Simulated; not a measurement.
## Run report: C5H5AlCl3N, single-point calculation

The run: single-point calculation of C5H5AlCl3N (Al(py)Cl3). Method and program: RKS PBE0-D4/def2-TZVP.

The geometry comes from this level: PBE-D4/def2-SVP.

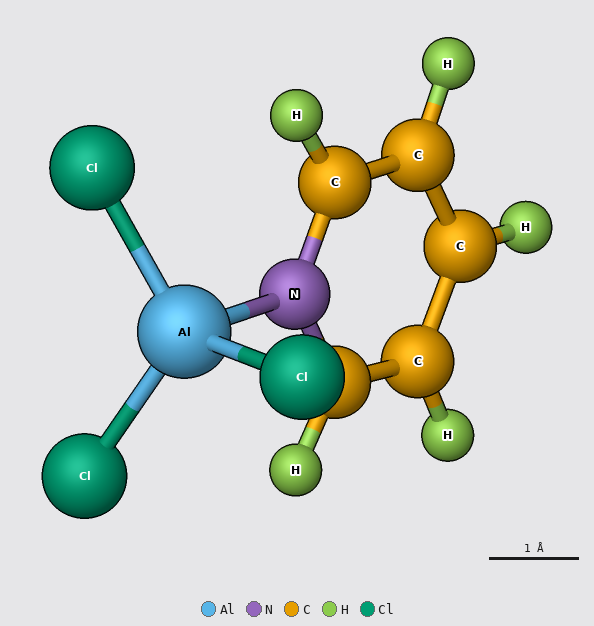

*The input geometry (ball-and-stick view, seen at an oblique angle). Sticks mark near contacts.*

## Input
```yaml
crystal:
  periodic: [false, false, false]
  atoms:
    - {symbol: Al, position_ang: [0.012428, -0.010796, -2.548669]}
    - {symbol: N, position_ang: [0.033918, -0.050365, -0.536709]}
    - {symbol: C, position_ang: [1.050510, 0.524262, 0.146813]}
    - {symbol: C, position_ang: [1.047690, 0.595799, 1.541856]}
    - {symbol: C, position_ang: [-0.036638, 0.053070, 2.246508]}
    - {symbol: C, position_ang: [-1.080720, -0.550765, 1.530581]}
    - {symbol: C, position_ang: [-1.010236, -0.587259, 0.136141]}
    - {symbol: H, position_ang: [1.875341, 0.913518, -0.470533]}
    - {symbol: H, position_ang: [1.890973, 1.070219, 2.062473]}
    - {symbol: H, position_ang: [-0.065777, 0.096217, 3.345786]}
    - {symbol: H, position_ang: [-1.945063, -0.996316, 2.042245]}
    - {symbol: H, position_ang: [-1.783077, -1.062354, -0.487990]}
    - {symbol: Cl, position_ang: [2.099671, 0.023714, -3.018517]}
    - {symbol: Cl, position_ang: [-1.042582, 1.791519, -2.976433]}
    - {symbol: Cl, position_ang: [-1.046419, -1.810463, -3.013534]}
basis:
  gaussian: {orbitals: def2-TZVP, initial_orbitals: start.molden}
hamiltonian: {xc: pbe0, dispersion: d4}
scf: {omitted_lower_state_checks: [starts]}
output: {orbitals: {seedname: orbitals}}
```

Run on 2 CPU threads and a GPU, shared host.

Launched with:
```bash
dft run in.yaml --threads 2 --pin off --events-out ev --progress --plain --max-ram 32768MiB --backend cuda --devices 0, --max-vram 18GiB
```

## Output
```
Functional definition: PBE0
  name "PBE0"
  cite "Adamo & Barone, J. Chem. Phys. 110, 6158 (1999) doi:10.1063/1.478522"
  cite "Perdew, Burke & Ernzerhof, Phys. Rev. Lett. 77, 3865 (1996) doi:10.1103/PhysRevLett.77.3865"
  parent pbe
  parameter a = 0.25
  parameter kappa = 0.804
  parameter beta = 0.06672455060314922
  exchange = (1 - a)*pbe_x(kappa = kappa, mu = beta*pi^2/3) + a*exact_x
  correlation = pbe_c(beta = beta)
these checks for a lower state are left out or cut short: starts
2358 factors; their error is unknown
mean field evaluation 1: about -50902.7923 eV, gradient 2.1e2 eV
mean field evaluation 2: about -50908.5421 eV, gradient 6.4e0 eV
mean field evaluation 4: about -50908.7666 eV, gradient 6.3e-1 eV
mean field evaluation 8: about -50908.7673 eV, gradient 2.3e-5 eV
mean field -50908.76725100 eV, -1870.8626892723 hartree, gradient 2.3e-5 eV, S^2 0.000000; 0 other end points of the search recorded, 0 dependent functions left out
reference -50908.76729032 eV, -1870.8626907175 hartree; 53, 53 occupied and 311, 311 virtual orbitals, 2358 factors
Total energy: -50909.28652328 eV, -1870.8817721766 hartree
Checks for a lower state left out: starts
```

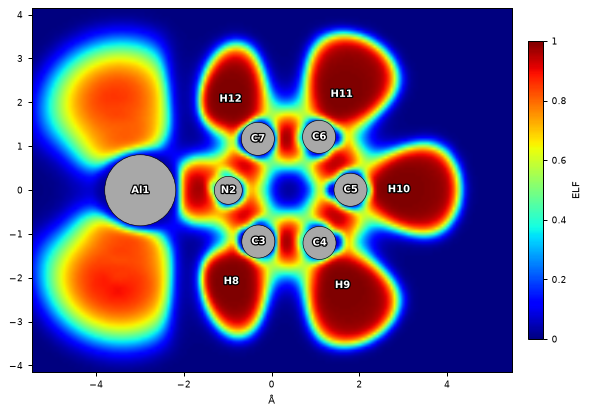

*Electron localisation function on the plane of atoms C4, C5 and H10. Grey discs, where drawn, cover atomic cores.*

The section cuts through Al, N, C and H sites. C–C (1.40 Å): the ELF peaks at about 0.95 between the atoms (localised, shared-pair bonding). Al–N (2.01 Å): the ELF peaks at about 0.95 in the valence shell of N, 0.7 Å from its nucleus, and is about 0.80 at the midpoint. C–H (1.10 Å): the ELF climbs to about 1 towards the hydrogen, as it does in any bond to H (a covalent bond by its length).

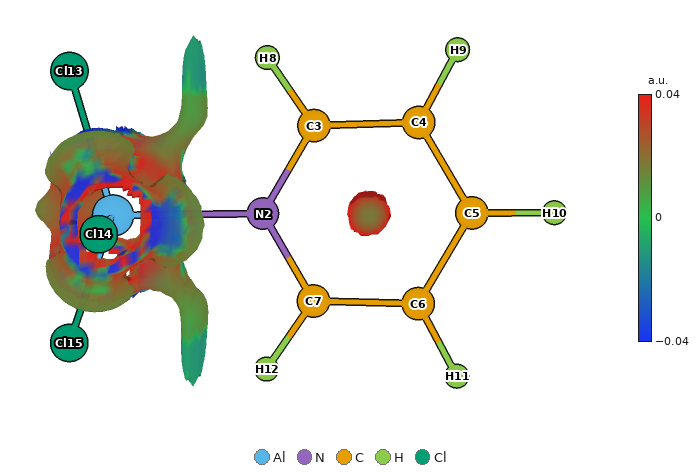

*Non-covalent interaction (NCI) plot: the surface where the reduced density gradient is 0.6, for densities under 0.05 a.u., coloured by sign(λ₂)ρ; seen face on.*

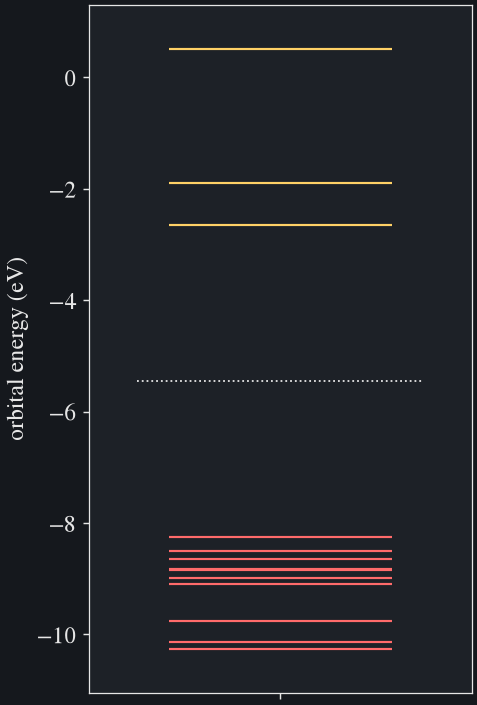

*Orbital energies near the frontier; the dotted line parts filled from empty levels, and levels within 0.02 eV of each other stand side by side.*

Highest filled −8.25 eV, lowest empty −2.65 eV, 5.60 eV apart.

## Results in brief

```csv
quantity,value
outcome,converged
total energy,−50909.2865 eV
mean-field energy,−50908.7673 eV
dispersion energy,−0.5192 eV
SCF solution under orbital rotations,stable
HOMO,−8.25 eV
LUMO,−2.65 eV
wall time,3.7 s (CPU time 4.1 s)
peak memory,0.88 GiB
```

Hardware used: one NVIDIA H100 GPU, with 2 threads of AMD EPYC 7R13. The machine and GPU were shared with other jobs. The program was a development build.
